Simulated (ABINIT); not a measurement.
# A GW chain in ABINIT: Si3NiP4 (I-42m), part 3 of 3

How does a plane-wave GW calculation on Si3NiP4 (I-42m) run from the first input to the gap?

ABINIT 10.8.3; LDA and many-body steps on it, plane waves. Known limits of the many-body steps: not at the basis limit; no spin polarisation; d states lean on the start.

So far. Step 4 (Empty states on the mesh, 4×4×4 mesh, 88 bands): On this mesh the gap is 0.300 eV. Step 5 (Screening, 4×4×4 mesh, 80 bands, screening to 81.6 eV): Local fields lower ε∞ by 6 %.

## 6. Self-energy, 4×4×4 mesh, 80 bands, screening to 81.6 eV

The self-energy is evaluated for the states that the input lists, and the levels follow from it, in one-shot runs by the linearised quasiparticle equation.

This step: G0W0 on LDA, plane waves, norm-conserving pseudopotentials.

Input file run.abi:

```
acell 3*1.0 Angstrom
rprim 
  -2.579900000000 2.579900000000 5.175000000000
  2.579900000000 -2.579900000000 5.175000000000
  2.579900000000 2.579900000000 -5.175000000000
ntypat 3
znucl 14 28 15
natom 8
typat 1 1 1 2 3 3 3 3
xred 
  0.500000000000 0.500000000000 0.000000000000
  0.250000000000 0.750000000000 0.500000000000
  0.750000000000 0.250000000000 0.500000000000
  0.000000000000 0.000000000000 0.000000000000
  0.638600000000 0.124200000000 0.000000000000
  0.875800000000 0.875800000000 0.514400000000
  0.124200000000 0.638600000000 0.000000000000
  0.361400000000 0.361400000000 0.485600000000
pp_dirpath "pseudos"
pseudos "Si.upf, Ni.upf, P.upf"
ecut 45
ngkpt 4 4 4
nshiftk 1
shiftk 0 0 0
kptopt 1
chksymbreak 0
istwfk *1
occopt 1
irdwfk 1
optdriver 4
nband 80
gwcalctyp 0
ecutsigx 45
symsigma 1
nkptgw 2
kptgw 
  0.0000000000 0.0000000000 0.0000000000
  0.5000000000 0.5000000000 0.5000000000
bdgw 
  24 27
  23 28
ecuteps 3
irdscr 1
ppmodel 1
indata_prefix "in"
outdata_prefix "out"
tmpdata_prefix "tmp"
gwmem 00
```

The run is started by

```bash
$ OMP_NUM_THREADS=2 mpirun -n 2 abinit run.abi > log
```

Numbers of over 12 decimals in the logs are rounded to 6 here.

What it wrote:

```text
.Version 10.8.3 of ABINIT. v10.8.2 released Aug 2026.

 Symmetries : space group I-4 2 m (#121); Bravais tI (body-center tetrag.)
[... echo of the input left out ...]
== DATASET  1 ==================================================================
-   mpi_nproc: 2, omp_nthreads: 2 (-1 if OMP is not activated)

--- !DatasetInfo
iteration_state: {dtset: 1, }
dimensions: {natom: 8, nkpt: 13, mband: 80, nsppol: 1, nspinor: 1, nspden: 1, mpw: 13432, }
cutoff_energies: {ecut:  45.0, pawecutdg:  -1.0, }
electrons: {nelect:   5.00000000E+01, charge:   0.00000000E+00, occopt:   1.00000000E+00, tsmear:   1.00000000E-02, }

 SIGMA: Calculation of the GW corrections

 Based on a program developped by R.W. Godby, V. Olevano, G. Onida, and L. Reining.
 Incorporated in ABINIT by V. Olevano, G.-M. Rignanese, and M. Torrent.
.Using double precision arithmetic ; gwpc =  8

[... cell and pseudopotentials left out ...]
--------------------------------------------------------------------------------

 ==== K-mesh for the wavefunctions ====
 Number of points in the irreducible wedge :    13
[... list of points left out ...]
 Together with  8 symmetry operations and time-reversal symmetry
 yields    64 points in the full Brillouin Zone.

 ==== Q-mesh for screening function ====
 Number of points in the irreducible wedge :    13
[... list of points left out ...]
 Together with  8 symmetry operations and time-reversal symmetry
 yields    64 points in the full Brillouin Zone.

 vcoul_init : cutoff-mode = AUXILIARY_FUNCTION
 q-points for optical limit:   1
     1)      0.000010    0.000020    0.000030
 setmesh: FFT mesh size selected  =   180x  180x  180
          total number of points  =      5832000

 Number of electrons calculated from density =   50.0000; Expected =   50.0000
 average of density, n =  0.053777
 r_s =    1.6435
 omega_plasma =   22.3694 [eV]

 === KS Band Gaps ===
  >>>> For spin  1
   Minimum direct gap =   0.5017 [eV], located at k-point      :   0.0000  0.0000  0.0000
   Fundamental gap    =   0.3001 [eV], Top of valence bands at :   0.0000  0.0000  0.0000
                                       Bottom of conduction at :   0.5000  0.5000  0.5000
 SIGMA fundamental parameters:
 PLASMON POLE MODEL  1
 number of plane-waves for SigmaX                13385
 number of plane-waves for SigmaC and W            235
 number of plane-waves for wavefunctions         13385
 number of bands                                    80
 number of independent spin polarizations            1
 number of spinorial components                      1
 number of k-points in IBZ                          13
 number of q-points in IBZ                          13
 number of symmetry operations                       8
 number of k-points in BZ                           64
 number of q-points in BZ                           64
 number of frequencies for dSigma/dE                 9
 frequency step for dSigma/dE [eV]                0.25
 number of omega for Sigma on real axis              0
 max omega for Sigma on real axis  [eV]           0.00
 zcut for avoiding poles [eV]                     0.10

 EPSILON^-1 parameters (SCR file):
 dimension of the eps^-1 matrix on file            235
 dimension of the eps^-1 matrix used               235
 number of plane-waves for wavefunctions         13385
 number of bands                                    80
 number of q-points in IBZ                          13
 number of frequencies                               2
 number of real frequencies                          1
 number of imag frequencies                          1

 matrix elements of self-energy operator (all in [eV])

 Perturbative Calculation

--- !SelfEnergy_ee
iteration_state: {dtset: 1, }
kpoint     : [   0.000,    0.000,    0.000, ]
spin       : 1
KS_gap     :    0.502
QP_gap     :    0.749
Delta_QP_KS:    0.247
data: !SigmaeeData |
     Band     E0 <VxcDFT>   SigX SigC(E0)      Z dSigC/dE  Sig(E)    E-E0       E
       24   6.644 -18.206 -20.663   3.067   0.745  -0.341 -17.751   0.455   7.099
       25   6.644 -18.206 -20.663   3.067   0.745  -0.341 -17.751   0.455   7.099
       26   7.145 -17.476 -15.715  -0.826   0.751  -0.331 -16.774   0.702   7.848
       27   7.334 -13.684 -10.256  -2.402   0.772  -0.295 -12.891   0.793   8.127

--- !SelfEnergy_ee
iteration_state: {dtset: 1, }
kpoint     : [   0.500,    0.500,    0.500, ]
spin       : 1
KS_gap     :    1.233
QP_gap     :    1.373
Delta_QP_KS:    0.140
data: !SigmaeeData |
     Band     E0 <VxcDFT>   SigX SigC(E0)      Z dSigC/dE  Sig(E)    E-E0       E
       23   5.625 -16.236 -18.862   3.198   0.744  -0.344 -15.811   0.425   6.051
       24   5.625 -16.236 -18.862   3.198   0.744  -0.344 -15.811   0.425   6.051
       25   5.711 -22.760 -26.884   4.937   0.705  -0.419 -22.187   0.573   6.283
       26   6.944 -11.434  -7.691  -2.833   0.783  -0.278 -10.722   0.713   7.656
       27   7.037 -15.802 -13.232  -1.610   0.759  -0.317 -15.073   0.728   7.765
       28   7.037 -15.802 -13.232  -1.610   0.759  -0.317 -15.073   0.728   7.765

== END DATASET(S) ==============================================================
================================================================================

 -outvars: echo values of variables after computation  --------
           etotal      0.0000000000E+00
            nband          80
             nkpt          13
          spgroup         121
 [... the other variables as echoed above ...]

 Calculation completed.
```

Run time: 7.7 min. Hardware: 2 MPI ranks of Arm Neoverse V1, shared host; peak memory 5.3 GiB.

This step gave:

```yaml
g0w0_gap_on_the_points_computed: 0.5570 eV
starting_gap_on_the_mesh: 0.3001 eV
k_of_the_valence_top: 0, 0, 0
k_of_the_conduction_bottom: 0.5, 0.5, 0.5
z_at_the_valence_top: 0.745
z_at_the_conduction_bottom: 0.783
least_direct_g0w0_gap_on_the_computed_points: 0.7490 eV
```

The gap on the mesh goes from 0.30 eV to 0.56 eV, a correction of +0.26 eV.

Limits: finite bands, cutoff and mesh; no spin polarisation; d states lean on the start. v1 is the top filled band, c1 the lowest empty one. The levels before and after the correction (eV, zero at the valence-band top of each column):

```csv
,conduction bottom,valence top
Kohn-Sham,0.30,0.00
G0W0,0.56,0.00
```

```csv
,level,energy (eV)
Kohn-Sham,Γ v2-v1,0.000
Kohn-Sham,Γ c1,0.502
Kohn-Sham,Γ c2,0.690
Kohn-Sham,(0.5 0.5 0.5) v3-v2,-1.019
Kohn-Sham,(0.5 0.5 0.5) v1,-0.933
Kohn-Sham,(0.5 0.5 0.5) c1,0.300
Kohn-Sham,(0.5 0.5 0.5) c2-c3,0.393
G0W0,Γ v2-v1,0.000
G0W0,Γ c1,0.749
G0W0,Γ c2,1.028
G0W0,(0.5 0.5 0.5) v3-v2,-1.048
G0W0,(0.5 0.5 0.5) v1,-0.816
G0W0,(0.5 0.5 0.5) c1,0.557
G0W0,(0.5 0.5 0.5) c2-c3,0.666
```

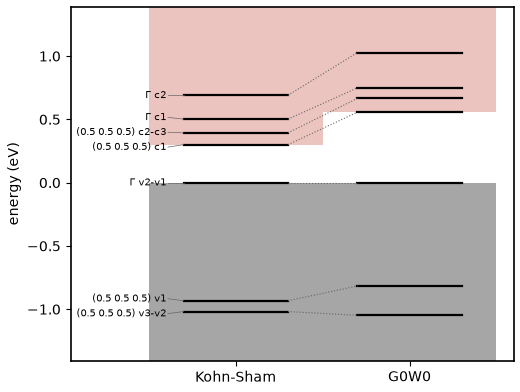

Levels before and after the correction. Shaded: valence and conduction bands.

## 7. Where the time went

Times are wall times on the hardware named with each run, good to a factor of about two.

```csv
step,time,share,memory (GiB)
ground state,4.2 min,11 %,0.74
bands along the symmetry lines,3.5 min,9 %,0.68
empty states on the mesh,3.4 min,9 %,0.69
screening,20 min,52 %,13
self-energy,7.7 min,20 %,5.3
```

## 8. Summary of results

```
LDA gap              : 0.30 eV, indirect
G0W0 gap on the mesh : 0.56 eV
GW settings          : 4×4×4 mesh, 80 bands, screening to 81.6 eV, Godby-Needs plasmon pole
known limits         : not at the basis limit; no spin polarisation; d states lean on the start
```

In words: G0W0 moves the gap on the mesh from 0.30 eV to 0.56 eV (+0.26 eV), with Z of 0.74 and 0.78 at the edges. Local fields lower the RPA ε∞ on this mesh from 20.13 to 18.87. Only 2 of the mesh's irreducible points were corrected, so a valley elsewhere could overtake. The dearest step here is «screening». Bands and cutoff are finite, so the gap is not at the basis limit. The miss can reach some tenths of an eV and take either sign; the mesh is an error of its own. In the G0W0 run levels were corrected at 2 k points alone, so a gap called «on the mesh» is the least over those, and an edge elsewhere would be missed. The runs have no spin polarisation. For a closed low-spin shell that is the natural state; where a d or f shell is open it is a constraint, and the gap is then not the crystal's own. With d states at the gap, one-shot GW leans hard on its start.

[Paths, hosts, dates, memory and timing lines, banners, echoed tables and standing remarks are left out of the program output.]

[Logs are printed without paths, hosts, clocks, repeated set-up lines and the standing remarks that a program may print on its own settings, such as how far it seeks lower states.]

[Runs of the session that timed out or met a known fault of the program may be left out.]

[Hosts, paths, dates, database ids (printed as entryN), source tags and the programs' standing remarks are cut or masked in the printed files.]

[G0W0 gaps are taken among the corrected bands and points alone; a level outside them can change the order at an edge.]

[Where the unnamed code stands beside ABINIT at settings called matched, ABINIT's density can come from a denser mesh and the files from another edition; pairs whose starting gaps differed by over 0.03 eV were left out, so agreement reads better than it is.]
